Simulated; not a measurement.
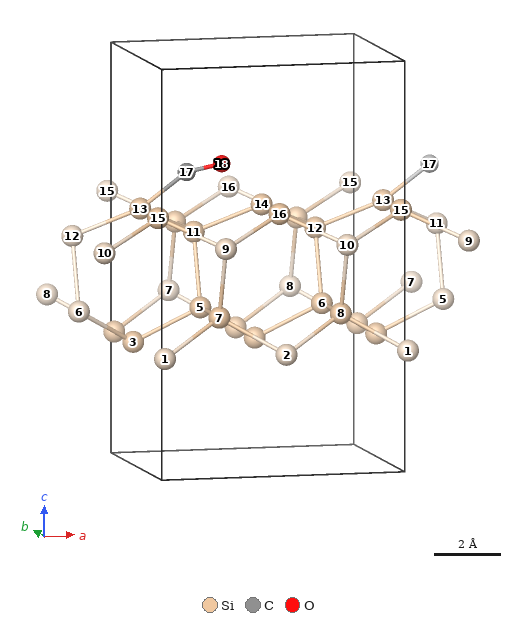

**Figure 1.** The structure as given in the input (ball-and-stick view of the cell of the calculation, with the vacuum cut short, seen slightly off an axis; neighbours outside the cell are drawn fainter; atoms are numbered from 1 in the order of the input). An atom can appear more than once, as a periodic image.

# Run report: Si16CO, single-point calculation

System: Si16CO (slab, 18 atoms in the cell).
Method: DFT PBE, scalar-relativistic, plane waves, PAW, PAW set soft_1, no spin polarisation.

The structure derives from a Materials Project entry. Figures and captions count atoms from 1; the log counts them from 0 in places.

## Log
```
Engine: dft, aarch64-unknown-linux-gnu
Pseudopotentials: kind: paw
Pseudopotential: Si, paw, valence charge 4, recommended cutoff 420 eV (normal), [file]
Pseudopotential: C, paw, valence charge 4, recommended cutoff 420 eV (normal), [file]
Pseudopotential: O, paw, valence charge 6, recommended cutoff 420 eV (normal), [file]
Functional definition: PBE
  parameter kappa = 0.804
  parameter beta = 0.06672455060314922
  exchange = pbe_x(kappa = kappa, mu = beta*pi^2/3)
  correlation = pbe_c(beta = beta)
Crystal: 18 atoms, lattice volume = 1090.860 Å³
Basis set: ecut = 420 eV, 21327 PW (Γ), exchange–correlation on 108×90×300 points (8 copies of the dense FFT grid, shifted against one another)
Bands: 55, of which v1, the nominal top of the filled ones, is band 37 counted from 1 (36 counted from 0)
Symmetry: 1 space group operations
Space group: P1 (ITA 1), of the structure as read, at distance tolerance 1.0e-4 Å
k-points: 10 of 16 (time reversal used)
Non-local potential: Si, projectors of the file, l = 0: 2, l = 1: 2, l = 2: 1
Non-local potential: C, projectors of the file, l = 0: 2, l = 1: 2, l = 2: 1
Non-local potential: O, projectors of the file, l = 0: 2, l = 1: 2, l = 2: 1
PAW form: soft (Blöchl's): semilocal exchange-correlation on the pseudo side does not see the compensation charge
PAW one-centre angular grid: Si, 110 points (default); XC on 64 Gauss nodes
PAW one-centre angular grid: C, 110 points (default); XC on 64 Gauss nodes
PAW one-centre angular grid: O, 110 points (default); XC on 64 Gauss nodes
Initial density: superposition of atomic densities (neutral atoms: chi_scale 0, normalization atom)
Initial wavefunctions: pseudopotential atomic-orbital guess
Functional: x = pbe(κ = 0.804, μ = 0.2195149727645171), c = pbe(β = 0.06672455060314922)
SCF iter   1: F=—  HF=-10983.046830 eV  |F-HF|=—  |Δ(HF+E_count)|=         —  Δρ=3.00e-2  dr2=1.17e1  ethr=3.10e-3  p=0.000 e·Å  D=2.20e-9 V/Å  ΔV_dip=-0.00 eV  dr2_dipole=2.03e-2  V_vac-E_F(+/−)=6.18/6.18 eV  ⟨swp⟩=9.2  Hψ=3433  notcnv=0  defer=25
efield: sawtooth ramp at fractional position 0.7888 (placed from the atoms, in the widest stretch of the axis that holds none; the zero of the levels goes with the place), width 0.0400; the density the first Hamiltonian is built on has a dipole p = 0.000 e·Å; the dipole correction subtracts the counter field D = 2.20e-9 V/Å, which shifts the + side's vacuum level by -0.00 eV against the − side's; the planar-averaged density in the ramp window peaks in size at 8.7e-8 e/Å³
preconditioner: auto → LDOS  [insulator: Δε(μ)=0.073 eV  Ē_g=7.847 eV  σ=0.050 eV  W_gap=0.61  n_scr=102 (ndim 8)  ℏωp=9.5 eV  f_vac=0.588  D(μ)=5.16/eV (n_scr^D=12)  ε∞_Penn≈2.5  β→1.0]
SCF iter   2: F=—  HF=-10980.646728 eV  |F-HF|=—  |Δ(HF+E_count)|=    2.40e0  Δρ=1.13e-2  dr2=3.82e0  ethr=3.10e-3  p=0.262 e·Å  D=4.35e-2 V/Å  ΔV_dip=-0.97 eV  dr2_dipole=4.20e-1  V_vac-E_F(+/−)=3.82/4.79 eV  ⟨swp⟩=4.8  Hψ=1455  notcnv=0  defer=117
SCF iter   3: F=—  HF=-10980.145432 eV  |F-HF|=—  |Δ(HF+E_count)|=   5.01e-1  Δρ=3.22e-3  dr2=4.59e-1  ethr=3.10e-3  p=0.124 e·Å  D=2.05e-2 V/Å  ΔV_dip=-0.46 eV  dr2_dipole=6.02e-4  V_vac-E_F(+/−)=4.54/5.00 eV  ⟨swp⟩=3.4  Hψ=1056  notcnv=0  defer=117
SCF iter   4: F=—  HF=-10980.053162 eV  |F-HF|=—  |Δ(HF+E_count)|=   9.23e-2  Δρ=1.05e-3  dr2=3.45e-2  ethr=6.20e-4  p=0.138 e·Å  D=2.30e-2 V/Å  ΔV_dip=-0.51 eV  dr2_dipole=3.15e-4  V_vac-E_F(+/−)=4.36/4.87 eV  ⟨swp⟩=3.4  Hψ=967  notcnv=0  defer=115
SCF iter   5: F=—  HF=-10980.047483 eV  |F-HF|=—  |Δ(HF+E_count)|=   5.68e-3  Δρ=4.38e-4  dr2=9.72e-3  ethr=4.67e-5  p=0.135 e·Å  D=2.23e-2 V/Å  ΔV_dip=-0.50 eV  dr2_dipole=1.28e-3  V_vac-E_F(+/−)=4.32/4.82 eV  ⟨swp⟩=2.0  Hψ=775  notcnv=0  defer=115
SCF iter   6: F=—  HF=-10980.047219 eV  |F-HF|=—  |Δ(HF+E_count)|=   2.63e-4  Δρ=2.09e-4  dr2=2.31e-3  ethr=1.31e-5  p=0.132 e·Å  D=2.19e-2 V/Å  ΔV_dip=-0.49 eV  dr2_dipole=2.95e-4  V_vac-E_F(+/−)=4.30/4.79 eV  ⟨swp⟩=2.1  Hψ=647  notcnv=0  defer=115
SCF iter   7: F=—  HF=-10980.047026 eV  |F-HF|=—  |Δ(HF+E_count)|=   1.94e-4  Δρ=7.41e-5  dr2=2.91e-4  ethr=3.12e-6  p=0.130 e·Å  D=2.16e-2 V/Å  ΔV_dip=-0.48 eV  dr2_dipole=4.87e-5  V_vac-E_F(+/−)=4.29/4.77 eV  ⟨swp⟩=2.4  Hψ=665  notcnv=0  defer=115
SCF iter   8: F=—  HF=-10980.047027 eV  |F-HF|=—  |Δ(HF+E_count)|=   1.72e-6  Δρ=2.57e-5  dr2=2.74e-5  ethr=3.93e-7  p=0.129 e·Å  D=2.14e-2 V/Å  ΔV_dip=-0.48 eV  dr2_dipole=5.59e-6  V_vac-E_F(+/−)=4.30/4.77 eV  ⟨swp⟩=2.4  Hψ=711  notcnv=0  defer=115
SCF iter   9: F=—  HF=-10980.047124 eV  |F-HF|=—  |Δ(HF+E_count)|=   9.62e-5  Δρ=9.78e-6  dr2=3.28e-6  ethr=3.70e-8  p=0.129 e·Å  D=2.14e-2 V/Å  ΔV_dip=-0.48 eV  dr2_dipole=2.02e-7  V_vac-E_F(+/−)=4.30/4.77 eV  ⟨swp⟩=2.5  Hψ=884  notcnv=0  defer=115
SCF iter  10: F=—  HF=-10980.047124 eV  |F-HF|=—  |Δ(HF+E_count)|=   4.48e-7  Δρ=3.84e-6  dr2=3.40e-7  ethr=4.43e-9  p=0.129 e·Å  D=2.14e-2 V/Å  ΔV_dip=-0.48 eV  dr2_dipole=9.99e-9  V_vac-E_F(+/−)=4.30/4.77 eV  ⟨swp⟩=2.1  Hψ=653  notcnv=0  defer=115
SCF iter  11: F=-10980.047125 eV  HF=-10980.047124 eV  |F-HF|=1.73e-7  |Δ(HF+E_count)|=   3.80e-7  Δρ=1.52e-6  dr2=4.79e-8  ethr=1.35e-10  p=0.129 e·Å  D=2.14e-2 V/Å  ΔV_dip=-0.48 eV  dr2_dipole=2.06e-10  V_vac-E_F(+/−)=4.30/4.77 eV  ⟨swp⟩=30.6  Hψ=6475  notcnv=0
SCF 1 converged in 11 iterations: F = -10980.047125 eV  dr2 = 4.79e-8
  greatest PAW one-centre occupation: 0.890 electrons in one spin orbital (limit 2), on the O atom at site 17 (counted from 0), in its partial waves of l = 0
```

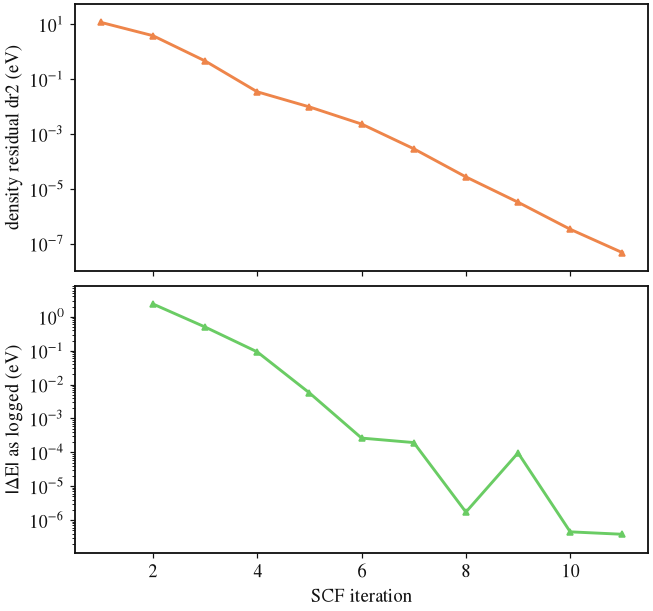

**Figure 2.** Convergence of the self-consistent field: density residual dr2 and size of the energy change against the SCF iteration. The residual falls at every step.

```
WARN: The input density's exchange-correlation potential varies sharply where the density is thin. Do not read a vacuum level from v_tot or v_xc, or from such a field of the output density. On a cell that repeats whose density bears no net charge and no dipole along the vacuum's axis use v_es (v_loc + v_h of the components); under efield.dipole_correction with no amplitude use v_es + v_field, which holds any external_charges[].barrier, or the levels of the report's work_function block, which leave it out; under a non-zero efield.amplitude the vacuum is tilted and has no level; on a cell that repeats and bears such a dipole with no correction it is tilted too, and efield.dipole_correction with no amplitude gives each side of its ramp a level where efield: is served; in a cell that repeats whose density bears a net charge (total_charge, or a fill off its count) it is curved and has none; of a slab under crystal.periodic whose density bears no net charge use v_es, which has a level on each side, short of where the two are joined; of another it falls or rises all the way out and has none; of a slab beside external_charges read slab_vacuum_level instead, which it has where they leave it neutral. The grid or the basis barely resolves most such structure, and the values can differ between equally converged runs; as a rule a tighter scf.convergence.dr2_threshold does not remove it. Where the density itself ripples (under the LDA too) a higher basis.ecutwfc lessens it. The files hold the spikes' plane waves up to the density's cutoff. Files: v_tot and the like, and their columns of v_z.tsv (output.write_potential); v_xc and the like, and their columns of v_comp_z.tsv (output.write_potential_components); where files of the output density stand in their place, no point of their own thin density is over the threshold below, and this is of outcome.potential() and, of a run that writes arrays (npy), the arrays of these names. Measured: with its Gaussian average of σ = 0.25 Å subtracted twice, the exchange-correlation potential is over 0.1 eV at 189 of the grid points where the equally averaged density (valence and model cores) is under 1e-3 e/Å³, and 0.149 eV at the most among them, at an averaged density of 1.3e-7 e/Å³. See output.write_potential in the manual, Limitations
SCF converged after 11 iterations
Free energy (F): -10980.047125 eV
Harris-Foulkes:  -10980.047124 eV  (|F-HF|=1.73e-7)
Internal energy: -10980.040986 eV  (E = F + TS)
E sigma→0 (E₀):  -10980.044055 eV
Entropy (-TS):   -0.006138 eV (-0.341 meV/atom)
Fermi energy:    -1.150797 eV
Dipole field:    D = 0.021363 V/Å  (p = 0.128789 e·Å, saw-weighted, corrected)
Work function:   Φ+ = 4.2988 eV   Φ− = 4.7742 eV
Levels:          The Fermi level and band energies are counted from a zero that moves with the ramp; work functions are not
--- Per-component energies (eV) ---
  E_band       = -513.063808
  E_kinetic    = 890.913903
  E_local      = -18945.891856  (includes V_loc(G=0)·N_el)
  E_nonlocal   = 442.781651
  E_hartree    = 9035.767025
  E_xc         = -1011.398098
  E_vxc        = -898.472376  (∫ρ·V_xc dr)
  E_paw        = -8445.397716  (= ΣΔE_a)
  E_vpaw       = -74.292847  (= ΣTr[D̂ρ^β])
  E_aug_tail   = 0.001411  (compensation charges beyond the density's cutoff)
  E_efield     = 0.001376  (sawtooth field / dipole correction)
  E_vefield    = 0.362554  (∫n·V_field dr)
  E_ewald      = 7053.181316
  E_smearing   = -0.006138  (= −TS)
  E_closure    = 0.000000  (closes the sum)
  Σ components = -10980.047125   (vs F -10980.047125, Δ=0.00e0)
--- Forces (eV/Å), atoms counted from 1 ---
  atom   1  Si    -0.05125619    -0.84020604     0.54828756
  atom   2  Si     0.02230512    -0.54258461     0.56952467
  atom   3  Si     0.03003692     0.89616085     0.61602535
  atom   4  Si     0.10332836     0.50221039     0.47966585
  atom   5  Si     0.05075927     0.08462462    -0.42172676
  atom   6  Si     0.10359550    -0.02932285    -0.52674841
  atom   7  Si     0.01338116    -0.08533561    -0.53229438
  atom   8  Si    -0.03826128    -0.12279629    -0.57617240
  atom   9  Si    -0.04779646    -0.19840337    -0.52790551
  atom  10  Si     0.05329140     0.18411196    -0.24602701
  atom  11  Si     0.32038457     0.43919612    -0.88974330
  atom  12  Si    -0.61305244     0.31454654    -0.27394347
  atom  13  Si     0.85139015     0.25323842     0.17726335
  atom  14  Si     0.62962194     0.40120582    -0.21427362
  atom  15  Si    -0.19410791    -1.20768725     0.01739642
  atom  16  Si     0.37430138    -0.35620370    -0.49889799
  atom  17  C     -3.57413103     0.73790997    -0.24359591
  atom  18  O      1.96620999    -0.43067267     2.54323104
  max |Σ_I F_I| component: 6.55e-5 eV/Å
--- Band table (eV; the first three rows and the last of 10) ---
  k-point 0: bands = ["-25.8480", "-13.6570", "-12.5726", "-11.6543", "-11.2150", "-10.7306", "-10.2380", "-9.8854", "-9.5608", "-9.3746", "-9.0907", "-8.9065", "-8.4140", "-8.3023", "-7.9669", "-7.8003", "-7.1164", "-6.8527", "-6.4654", "-5.4937", "-5.3410", "-4.9441", "-4.8119", "-4.5214", "-4.4205", "-4.0609", "-3.8335", "-3.3243", "-2.9490", "-2.8051", "-2.6634", "-2.4537", "-2.3804", "-1.9902", "-1.5799", "-1.3652", "-1.2137", "-1.0862", "-0.7083", "-0.5303", "-0.2090", "0.3385", "0.5539", "0.7573", "0.9450", "1.4292", "1.4964", "1.6536", "1.7025", "1.9302", "2.0333", "2.1931", "2.3698", "2.5617", "2.7081"]
  k-point 1: bands = ["-25.8480", "-13.5945", "-12.4625", "-11.5620", "-11.2577", "-11.0344", "-10.2758", "-10.0295", "-9.6993", "-9.4475", "-9.3086", "-8.8529", "-8.4222", "-8.1982", "-7.9469", "-7.3828", "-7.1694", "-7.0749", "-6.4859", "-5.4428", "-4.9440", "-4.7285", "-4.4182", "-4.1706", "-3.9407", "-3.8792", "-3.5020", "-3.2850", "-3.1876", "-2.9444", "-2.8176", "-2.6923", "-2.2728", "-2.0805", "-1.8172", "-1.7242", "-1.3598", "-1.0123", "-0.7922", "-0.4869", "-0.2919", "0.1485", "0.3934", "0.4998", "0.7216", "1.0431", "1.2009", "1.6105", "1.6658", "1.8335", "2.0106", "2.2193", "2.2721", "2.4845", "2.5756"]
  k-point 2: bands = ["-25.8480", "-13.5270", "-12.1474", "-11.9975", "-11.1383", "-10.7647", "-10.6321", "-10.3549", "-9.9352", "-9.3487", "-9.2271", "-8.9077", "-8.4227", "-8.0960", "-7.7666", "-7.7255", "-7.6761", "-6.5068", "-5.9435", "-5.3158", "-5.1123", "-3.9658", "-3.8643", "-3.7357", "-3.6855", "-3.6017", "-3.4959", "-3.4763", "-3.3554", "-3.3087", "-3.1489", "-2.4113", "-2.3350", "-2.2174", "-2.1434", "-1.9749", "-1.4691", "-1.0227", "-0.6625", "-0.4614", "-0.2409", "-0.1188", "0.2631", "0.4901", "0.6122", "0.7142", "0.9637", "1.1169", "1.1703", "1.3392", "1.4363", "1.8131", "1.9434", "2.3213", "2.5130"]
  k-point 9: bands = ["-25.8480", "-13.5146", "-11.9511", "-11.5950", "-11.5510", "-11.1923", "-10.7283", "-10.3204", "-10.1696", "-10.0517", "-8.9734", "-8.6944", "-8.4007", "-7.4134", "-7.1894", "-7.0595", "-6.6909", "-6.0830", "-6.0437", "-5.9519", "-5.5839", "-4.7463", "-4.4527", "-4.2806", "-4.0422", "-3.9772", "-3.8885", "-3.7747", "-3.3754", "-3.3431", "-3.2213", "-3.0933", "-3.0617", "-1.8500", "-1.6442", "-1.6174", "-1.4188", "-1.1741", "-0.8693", "-0.7060", "-0.2118", "0.0993", "0.5106", "1.0738", "1.1498", "1.4489", "1.5687", "2.0653", "2.2085", "2.2646", "2.4600", "2.7369", "2.8134", "3.0139", "3.2393"]
```

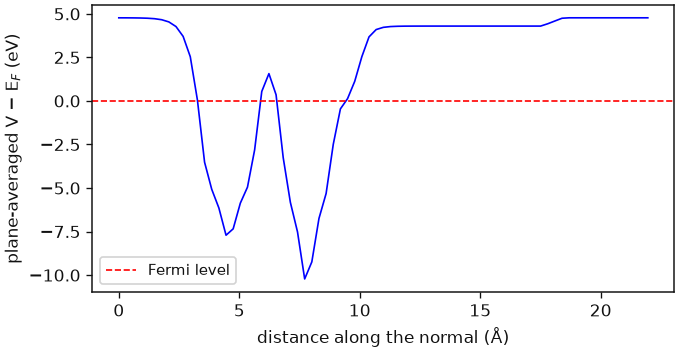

**Figure 3.** Plane average of the electrostatic potential energy of an electron across the cell, from the Fermi level. The vacuum level lies 4.30 eV above the Fermi level on the upper side and 4.77 eV on the lower.

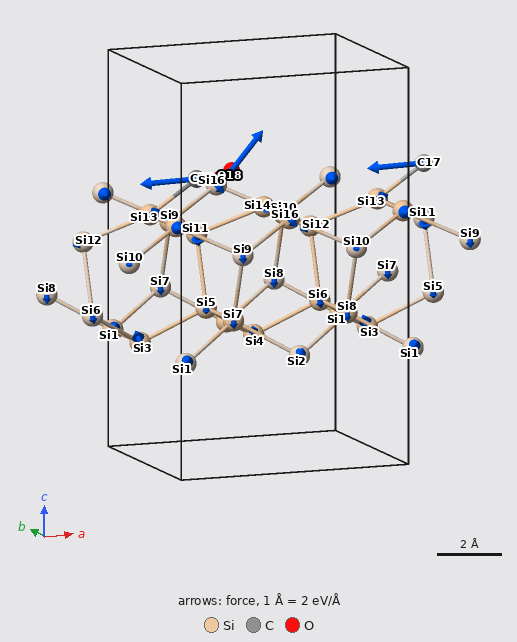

**Figure 4.** Forces on the atoms as blue arrows (ball-and-stick view of the cell of the calculation, with the vacuum cut short, seen slightly off an axis; neighbours outside the cell are drawn fainter; atoms are numbered from 1 in the order of the input). The largest act on C17 (3.66 eV/Å); O18 (3.24 eV/Å); Si15 (1.22 eV/Å). The geometry is not a stationary point of this energy.

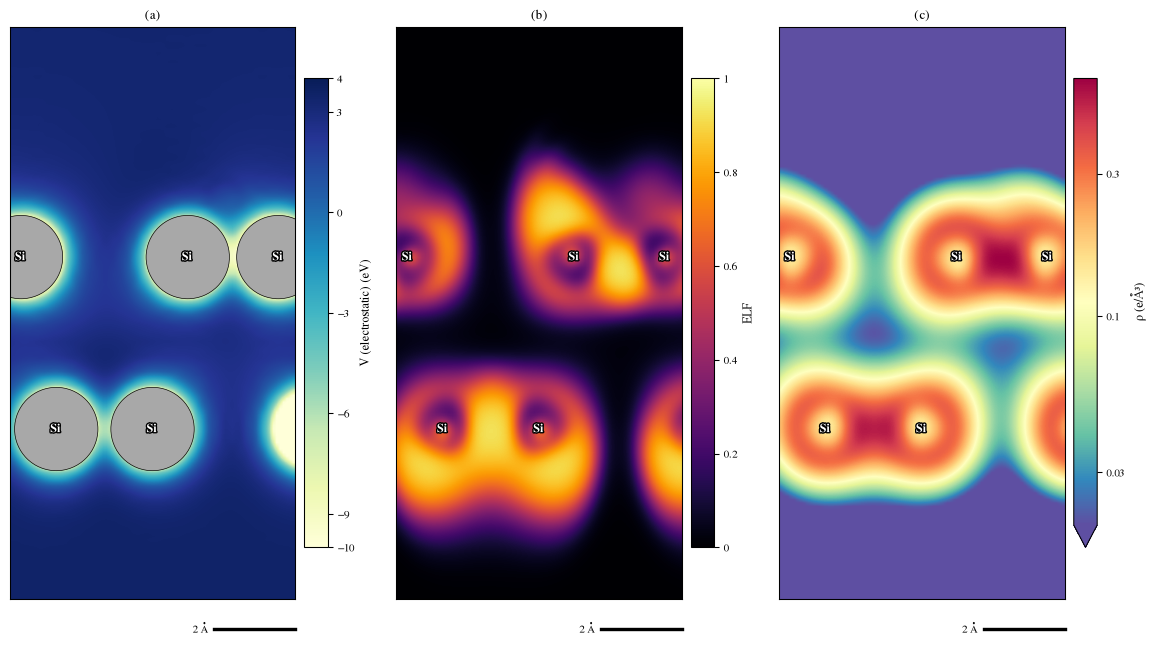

**Figure 5.** (a) electrostatic potential (local pseudopotential plus Hartree) felt by an electron; (b) electron localisation function; (c) valence electron density on the (100) plane of the calculation cell, a cut from vacuum to vacuum. Grey discs, where drawn, cover atomic cores. The density dies away to nearly zero in the vacuum. In a PAW calculation such maps are meaningful between the atoms, not at the nuclei.

This output came from the following input.

## Input
```yaml
crystal:
  lattice:
    - [7.7021643583, 0.0, 0.0]
    - [0.0, 6.3646812258, 0.0]
    - [0.0, 0.0, 22.2525434812]
  atoms:
    - { symbol: Si, position: [0.0, 0.9370679252, 0.1797547325] }
    - { symbol: Si, position: [0.5, 0.9370679252, 0.1797547325] }
    - { symbol: Si, position: [0.0, 0.5629320748, 0.1797547325] }
    - { symbol: Si, position: [0.5, 0.5629320748, 0.1797547325] }
    - { symbol: Si, position: [0.25, 0.4370679252, 0.2297135908] }
    - { symbol: Si, position: [0.75, 0.4370679252, 0.2297135908] }
    - { symbol: Si, position: [0.25, 0.0629320748, 0.2297135908] }
    - { symbol: Si, position: [0.75, 0.0629320748, 0.2297135908] }
    - { symbol: Si, position: [0.25, 0.9333044677, 0.3302593496] }
    - { symbol: Si, position: [0.75, 0.9333044677, 0.3302593496] }
    - { symbol: Si, position: [0.25, 0.5666955323, 0.3302593496] }
    - { symbol: Si, position: [0.75, 0.5666955323, 0.3302593496] }
    - { symbol: Si, position: [0.0, 0.425990753, 0.3708584364] }
    - { symbol: Si, position: [0.5, 0.425990753, 0.3708584364] }
    - { symbol: Si, position: [0.0, 0.074009247, 0.3708584364] }
    - { symbol: Si, position: [0.5, 0.074009247, 0.3708584364] }
    - { symbol: C, position: [0.1666666667, 0.3086635843, 0.4243354693] }
    - { symbol: O, position: [0.292651892, 0.2206407974, 0.4378274143] }
basis:
  ecutwfc: 420
kpoints:
  mp_grid: { grid: [4, 4, 1] }
hamiltonian:
  xc: pbe
  pseudopotentials: { kind: paw, paw: { folder: soft_1 } }
scf:
  occupations: { method: gaussian, width: 0.05 }
output:
  forces: true
  eigenvalues: true
  write_density: true
  write_potential: true
  elf: true
  volumetric_format: npy
efield:
  axis: 3
  dipole_correction: true
  ramp_width: 0.04
```

Run as:
```bash
dft run input.yaml --threads 1 --pin off --max-ram 3072MiB --backend cpu --events-out ev --progress --plain --runs-dir out
```

## Summary

```csv
quantity,value
outcome,converged
electrons treated,74
free energy,−10980.0471 eV
"work function, top face",4.30 eV
"work function, bottom face",4.77 eV
Fermi energy,−1.151 eV
gap on the k-point mesh,none (metallic)
work function (upper face),4.30 eV
largest force (length of the vector),3.658 eV/Å
hardware,"1 thread of Arm Neoverse V1, 24 GiB of memory available, shared host"
wall time,86 s
peak memory,1.1 GiB
```

## Remarks

The program warns: the exchange-correlation potential is rough where the density is thin.
